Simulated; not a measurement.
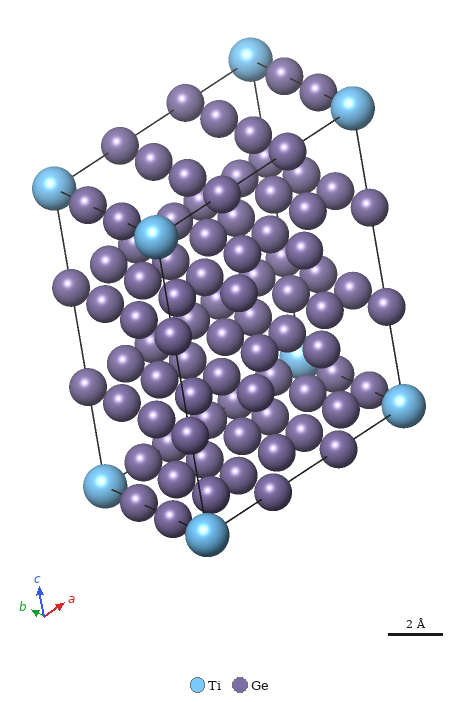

The input geometry (spheres-only view of the cell of the calculation, seen slightly off an axis). An atom can appear more than once, as a periodic image.

## Single-point calculation, with input and output: TiGe53 (charge +1) (part 1 of 2)

The run: single-point calculation of TiGe53 (defect cell, 54 atoms in the cell, total charge +1). Method and program: DFT PBE, scalar-relativistic, plane waves, PAW, spin-polarised.

The structure derives from an entry of the Crystallography Open Database.

### Input
```yaml
crystal:
  lattice:
    - [0.0, 8.48673, 8.48673]
    - [8.48673, 0.0, 8.48673]
    - [8.48673, 8.48673, 0.0]
  atoms:
    - { symbol: Ti, position: [5.026e-06, -9.28108e-05, 3.6823e-06], spin: 0.2 }
    - { symbol: Ge, position: [-0.0010012258, -0.0008244793, 0.333920069] }
    - { symbol: Ge, position: [-0.0009361716, -0.0008123673, 0.6671101158] }
    - { symbol: Ge, position: [-0.001072172, 0.3346979185, -0.0008687857] }
    - { symbol: Ge, position: [0.0007858376, 0.3330523136, 0.3330270092] }
    - { symbol: Ge, position: [-0.0010681795, 0.3339242762, 0.6679488186] }
    - { symbol: Ge, position: [-0.0011076232, 0.667810671, -0.0008795915] }
    - { symbol: Ge, position: [-0.0010256656, 0.6670865544, 0.334671302] }
    - { symbol: Ge, position: [-0.0004980982, 0.6668996983, 0.6667231184] }
    - { symbol: Ge, position: [0.3342794323, -0.0005569986, -0.0011048323] }
    - { symbol: Ge, position: [0.3329175576, 0.0011657161, 0.3327289515] }
    - { symbol: Ge, position: [0.3343641647, -0.000882444, 0.66727492] }
    - { symbol: Ge, position: [0.3328073866, 0.3334227574, 0.0008467167] }
    - { symbol: Ge, position: [0.3328179932, 0.3330346484, 0.3331261644] }
    - { symbol: Ge, position: [0.3332426252, 0.3334785, 0.6665714512] }
    - { symbol: Ge, position: [0.3340817378, 0.6677172806, -0.0008115846] }
    - { symbol: Ge, position: [0.3332230678, 0.6667398448, 0.3333866958] }
    - { symbol: Ge, position: [0.3332436682, 0.6667442102, 0.6665573614] }
    - { symbol: Ge, position: [0.6674401774, -0.0005539164, -0.0010976504] }
    - { symbol: Ge, position: [0.6674651276, -0.0008491845, 0.3341324445] }
    - { symbol: Ge, position: [0.6667761134, -0.0002832783, 0.6666122417] }
    - { symbol: Ge, position: [0.6671356781, 0.3346122147, -0.000796992] }
    - { symbol: Ge, position: [0.6664220184, 0.3335120355, 0.3333763243] }
    - { symbol: Ge, position: [0.6664549118, 0.3335108346, 0.6665618882] }
    - { symbol: Ge, position: [0.6665675103, 0.6670447343, -0.0002628685] }
    - { symbol: Ge, position: [0.6663708684, 0.6667266, 0.3334329257] }
    - { symbol: Ge, position: [0.6666617454, 0.666829314, 0.6667717002] }
    - { symbol: Ge, position: [0.0845830358, 0.0850432533, 0.0841917584], spin: 0.2 }
    - { symbol: Ge, position: [0.0823610594, 0.0825093467, 0.4171760561] }
    - { symbol: Ge, position: [0.0846792869, 0.0842287459, 0.7461235368], spin: 0.2 }
    - { symbol: Ge, position: [0.0822757584, 0.4178745143, 0.0825072262] }
    - { symbol: Ge, position: [0.0822755651, 0.4171278559, 0.4179930784] }
    - { symbol: Ge, position: [0.083222499, 0.4167711062, 0.7499918158] }
    - { symbol: Ge, position: [0.0844106987, 0.7460206111, 0.0850465661], spin: 0.2 }
    - { symbol: Ge, position: [0.0832457676, 0.7499987366, 0.4166273344] }
    - { symbol: Ge, position: [0.0832483988, 0.7500634181, 0.7499095118] }
    - { symbol: Ge, position: [0.4174680044, 0.0828683813, 0.0822312383] }
    - { symbol: Ge, position: [0.4175086394, 0.0825072279, 0.4173228443] }
    - { symbol: Ge, position: [0.4166949462, 0.0834949756, 0.7497343024] }
    - { symbol: Ge, position: [0.4171979609, 0.4177641106, 0.0826107662] }
    - { symbol: Ge, position: [0.4162708309, 0.4165399595, 0.4164632807] }
    - { symbol: Ge, position: [0.4163011932, 0.4166117624, 0.7505529284] }
    - { symbol: Ge, position: [0.4164859184, 0.7502895332, 0.0833849259] }
    - { symbol: Ge, position: [0.4162382835, 0.7508634739, 0.4163805986] }
    - { symbol: Ge, position: [0.4165803579, 0.7499893868, 0.7499865852] }
    - { symbol: Ge, position: [0.7461271858, 0.0849385433, 0.0844208053], spin: 0.2 }
    - { symbol: Ge, position: [0.7498572013, 0.0835022497, 0.4165252222] }
    - { symbol: Ge, position: [0.7499219363, 0.0835393848, 0.7497223434] }
    - { symbol: Ge, position: [0.7497663793, 0.416962416, 0.0833919458] }
    - { symbol: Ge, position: [0.7504769442, 0.4165338447, 0.4164409134] }
    - { symbol: Ge, position: [0.7497697654, 0.4167209092, 0.750059024] }
    - { symbol: Ge, position: [0.7497272701, 0.7502875375, 0.0834234321] }
    - { symbol: Ge, position: [0.7498234164, 0.7499708676, 0.416704342] }
    - { symbol: Ge, position: [0.749831018, 0.7500516128, 0.7500512933] }
magnetization:
  spin_polarized: true
total_charge: 1
basis:
  ecutwfc: 420
  fft_grid_basis: typed
kpoints:
  mp_grid: { grid: [1, 1, 1] }
hamiltonian:
  xc: pbe
  pseudopotentials: { kind: paw }
scf:
  occupations: { method: gaussian, width: 0.05 }
output:
  forces: true
  stress: false
  eigenvalues: true
  bader: true
  write_density: true
  volumetric_format: npy
  populations: true
```

Run on 8 threads of Intel Xeon (Granite Rapids), 32 GiB of memory available, shared host.

Launch command:
```bash
dft run input.yaml --threads 8 --pin off --max-ram 16384MiB --backend cpu --events-out ev --progress --plain --runs-dir out
```

### The program's output
```
Engine: dft, x86_64-unknown-linux-gnu
Pseudopotentials: kind: paw
Pseudopotential: Ti, paw, valence charge 12, recommended cutoff 420 eV (normal), Ti.paw
Pseudopotential: Ge, paw, valence charge 14, recommended cutoff 420 eV (normal), Ge.paw
Functional definition: PBE
  parameter kappa = 0.804
  parameter beta = 0.06672455060314922
  exchange = pbe_x(kappa = kappa, mu = beta*pi^2/3)
  correlation = pbe_c(beta = beta)
Crystal: 54 atoms, lattice volume = 1222.506 Å³
Basis set: ecut = 420 eV, 23973 PW (Γ), exchange–correlation on 162×162×162 points (8 copies of the dense FFT grid, shifted against one another)
Bands: 453, of which v1, the nominal top of the filled ones, is band 377 counted from 1 (376 counted from 0)
Symmetry: 1 space group operations
Space group: P1 (ITA 1), of the structure as read, at distance tolerance 1.1e-4 Å
Magnetic group: BNS 1.1 (UNI 1), of the structure as read, at distance tolerance 1.1e-4 Å
k-points: 1
Non-local potential: Ti, projectors of the file, l = 0: 3, l = 1: 2, l = 2: 3, l = 3: 1
Non-local potential: Ge, projectors of the file, l = 0: 2, l = 1: 2, l = 2: 3, l = 3: 1
PAW form: soft (Blöchl's): semilocal exchange-correlation on the pseudo side does not see the compensation charge
PAW one-centre angular grid: Ti, 590 points (default); XC on 64 Gauss nodes
PAW one-centre angular grid: Ge, 590 points (default); XC on 64 Gauss nodes
Initial density: superposition of atomic densities (chi_scale 0.1, normalization cell, long waves kept (reshape's long-wave potential 0.12 eV rms))
Starting moments: Σ|m| = 1 μB on 5 of 54 sites
Initial wavefunctions: pseudopotential atomic-orbital guess
Functional: x = pbe(κ = 0.804, μ = 0.2195149727645171), c = pbe(β = 0.06672455060314922)
SCF iter   1: F=—  HF=-230117.321758 eV  |F-HF|=—  |Δ(HF+E_count)|=         —  Δρ=2.84e-2 (↑2.84e-2 ↓1.93e-2)  dr2=3.59e1  dr2_m=1.27e0  M=3.880 μB ∫|m|=3.905 μB  β_m=0.30  ethr=3.10e-3  ⟨swp⟩=5.0  Hψ=3550  notcnv=0  defer=41
Mixer restart at iter 1: flushing history
preconditioner: auto → Resta (q_TF=auto, 2.517 Å⁻¹)  ε∞=2.7  [insulator: Δε(μ)=0.061 eV  Ē_g=22.298 eV  σ=0.050 eV  W_gap=0.62  n_scr=330 (ndim 8)  ℏωp=29.0 eV  f_vac=0.000  D(μ)=45.55/eV (n_scr^D=338)  ε∞_Penn≈2.7]
spin=Collinear: Resta preconditioning applied to the charge; magnetization (m = ρ↑ − ρ↓) channel mixes plain (no charge-response kernel on spin).
SCF iter   2: F=—  HF=-230119.920701 eV  |F-HF|=—  |Δ(HF+E_count)|=    2.60e0  Δρ=1.66e-2 (↑1.66e-2 ↓1.57e-2)  dr2=1.09e1  dr2_m=1.67e-1  M=0.593 μB ∫|m|=0.643 μB  β_m=0.37  ethr=3.10e-3  ⟨swp⟩=2.5  Hψ=1817  notcnv=0  defer=118
SCF iter   3: F=—  HF=-230120.748642 eV  |F-HF|=—  |Δ(HF+E_count)|=   8.28e-1  Δρ=1.11e-2 (↑1.11e-2 ↓1.11e-2)  dr2=5.48e0  dr2_m=7.49e-2  M=0.501 μB ∫|m|=0.554 μB  β_m=0.41  ethr=1.45e-3  ⟨swp⟩=2.0  Hψ=1059  notcnv=0  defer=125
SCF iter   4: F=—  HF=-230121.748458 eV  |F-HF|=—  |Δ(HF+E_count)|=    1.00e0  Δρ=4.26e-3 (↑4.17e-3 ↓4.26e-3)  dr2=9.65e-1  dr2_m=3.43e-4  M=0.257 μB ∫|m|=0.281 μB  β_m=0.59  ethr=7.27e-4  ⟨swp⟩=2.0  Hψ=1020  notcnv=0  defer=126
SCF iter   5: F=—  HF=-230121.924215 eV  |F-HF|=—  |Δ(HF+E_count)|=   1.76e-1  Δρ=1.28e-3 (↑1.28e-3 ↓1.04e-3)  dr2=3.05e-2  dr2_m=8.01e-3  M=0.084 μB ∫|m|=0.103 μB  β_m=0.79  ethr=1.28e-4  ⟨swp⟩=2.5  Hψ=1548  notcnv=0  defer=130
SCF iter   6: F=—  HF=-230121.976257 eV  |F-HF|=—  |Δ(HF+E_count)|=   5.20e-2  Δρ=3.70e-4 (↑3.70e-4 ↓3.11e-4)  dr2=1.49e-2  dr2_m=9.28e-5  M=0.052 μB ∫|m|=0.057 μB  β_m=0.73  ethr=4.05e-6  ⟨swp⟩=2.0  Hψ=1681  notcnv=0  defer=130
SCF iter   7: F=—  HF=-230121.979206 eV  |F-HF|=—  |Δ(HF+E_count)|=   2.95e-3  Δρ=1.12e-4 (↑1.12e-4 ↓9.46e-5)  dr2=6.45e-4  dr2_m=1.02e-5  M=0.035 μB ∫|m|=0.037 μB  β_m=0.83  ethr=1.98e-6  ⟨swp⟩=2.0  Hψ=1658  notcnv=0  defer=130
SCF iter   8: F=—  HF=-230121.980627 eV  |F-HF|=—  |Δ(HF+E_count)|=   1.42e-3  Δρ=3.66e-5 (↑3.66e-5 ↓3.38e-5)  dr2=1.09e-4  dr2_m=8.96e-7  M=0.020 μB ∫|m|=0.021 μB  β_m=0.73  ethr=8.57e-8  ⟨swp⟩=2.0  Hψ=1656  notcnv=0  defer=130
SCF iter   9: F=—  HF=-230121.980678 eV  |F-HF|=—  |Δ(HF+E_count)|=   5.08e-5  Δρ=1.50e-5 (↑1.49e-5 ↓1.50e-5)  dr2=7.72e-6  dr2_m=8.31e-7  M=0.015 μB ∫|m|=0.016 μB  β_m=0.74  ethr=1.45e-8  ⟨swp⟩=2.0  Hψ=1652  notcnv=0  defer=130
SCF iter  10: F=—  HF=-230121.980650 eV  |F-HF|=—  |Δ(HF+E_count)|=   2.84e-5  Δρ=6.90e-6 (↑6.90e-6 ↓5.71e-6)  dr2=8.99e-7  dr2_m=3.14e-7  M=0.011 μB ∫|m|=0.011 μB  β_m=0.86  ethr=1.03e-9  ⟨swp⟩=2.0  Hψ=1660  notcnv=0  defer=130
SCF iter  11: F=—  HF=-230121.980653 eV  |F-HF|=—  |Δ(HF+E_count)|=   3.08e-6  Δρ=4.12e-6 (↑4.12e-6 ↓3.30e-6)  dr2=7.03e-7  dr2_m=1.15e-7  M=0.007 μB ∫|m|=0.007 μB  β_m=0.77  ethr=1.19e-10  ⟨swp⟩=2.0  Hψ=1660  notcnv=0  defer=130
SCF iter  12: F=—  HF=-230121.980653 eV  |F-HF|=—  |Δ(HF+E_count)|=   4.51e-8  Δρ=2.90e-6 (↑2.00e-6 ↓2.90e-6)  dr2=8.36e-8  dr2_m=5.93e-8  M=0.005 μB ∫|m|=0.005 μB  β_m=0.89  ethr=9.33e-11  ⟨swp⟩=2.0  Hψ=1660  notcnv=0  defer=130
SCF iter  13: F=—  HF=-230121.980653 eV  |F-HF|=—  |Δ(HF+E_count)|=   1.33e-7  Δρ=2.01e-6 (↑2.01e-6 ↓1.15e-6)  dr2=7.40e-8  dr2_m=2.31e-8  M=0.003 μB ∫|m|=0.003 μB  β_m=0.86  ethr=1.11e-11  ⟨swp⟩=2.0  Hψ=1660  notcnv=0  defer=130
SCF iter  14: F=—  HF=-230121.980653 eV  |F-HF|=—  |Δ(HF+E_count)|=   5.60e-8  Δρ=1.39e-6 (↑8.49e-7 ↓1.39e-6)  dr2=1.40e-7  dr2_m=2.66e-9  M=0.001 μB ∫|m|=0.001 μB  β_m=0.86  ethr=9.83e-12  ⟨swp⟩=2.0  Hψ=1660  notcnv=0  defer=130
SCF iter  15: F=-230121.980653 eV  HF=-230121.980653 eV  |F-HF|=4.63e-9  |Δ(HF+E_count)|=   2.62e-9  Δρ=2.50e-7 (↑2.50e-7 ↓2.39e-7)  dr2=4.67e-9  dr2_m=3.58e-10  M=0.000 μB ∫|m|=0.001 μB  ethr=9.83e-12  ⟨swp⟩=8.0  Hψ=4118  notcnv=0
SCF 1 converged in 15 iterations: F = -230121.980653 eV  dr2 = 4.67e-9
  greatest PAW one-centre occupation: 0.999 electrons in one spin orbital (limit 2), on the Ti atom at site 0 (counted from 0), in its partial waves of l = 0
```

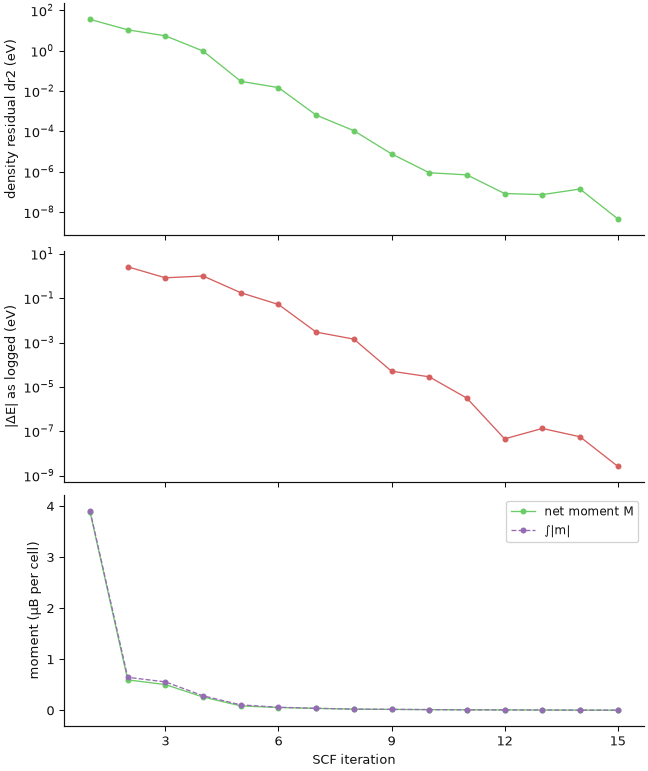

Convergence of the self-consistent field: density residual dr2, size of the energy change and magnetic moment against the SCF iteration. The residual falls almost steadily, with no more than small rises. The net moment goes from 3.9 to 0.0 μB per cell, and ∫|m| falls to zero.

```
iteration 15: the least curvature of the free energy that was read at this close is 0.280 (0.348 in the run's own bands): not negative
WARN: the starting moments were not kept: the SCF closed with an absolute magnetisation of 5.2e-4 μB, where they sum to 1 μB in size (5 sites). That is at most 0.1 of that sum. Measured as dr2_m measures the in/out step, that magnetisation stands 2.9e-9 eV from none, at or under the dr2_threshold of 1.0e-7 eV: it is no larger than a step whose dr2_m would equal this threshold. The system may hold no moment; this SCF shows only that its start led to no more than that. To try another start: raise the starting moments (crystal.atoms[].spin, magnetization.per_species, magnetization.initial_magnetization, or on a non-collinear deck that types none of these the spinor_matrix: blocks that start its atoms; where the total moment is fixed, keep their sum and leave initial_magnetization as it is; typed ones take the place of any that the run laid by itself, positive ones on a crystal's lanthanoids without a Hubbard term where scf.initial_density.shell_occupations: [] is typed) or, if the notice of its spin-set hold's release reads "site moments contracting" or "site moments show no strong build", lengthen the hold (scf.mixing.spin_hold: { on: { confirm: 4 } }). Each may lead to a state that holds a moment. A second SCF, from the converged charge density, with the starting moments and any scf.initial_density.shell_occupations laid on it anew, would have followed, and was not run: the deck does not ask for one (magnetization.retry_lost_moments is false, the default). To let it run, set magnetization.retry_lost_moments: true and run the deck again, where that key's refused combinations let it; where memory then withholds it, that run's warning says so.
SCF converged after 15 iterations
Magnetization: 0.0005 μB (376.5002 up, 376.4998 down)
Absolute magnetization: 0.0005 μB (∫|ρ↑−ρ↓|, with the PAW one-centre terms)
Spin contamination: 0.0000 ħ² per cell (⟨S²⟩ above its minimum at these occupations)
```

Timing: the run behind this (54 atoms in its input) took 2.6 min of wall time on 8 threads of Intel Xeon 6975P-C (Granite Rapids). The machine was shared with other jobs. The program was a development build.
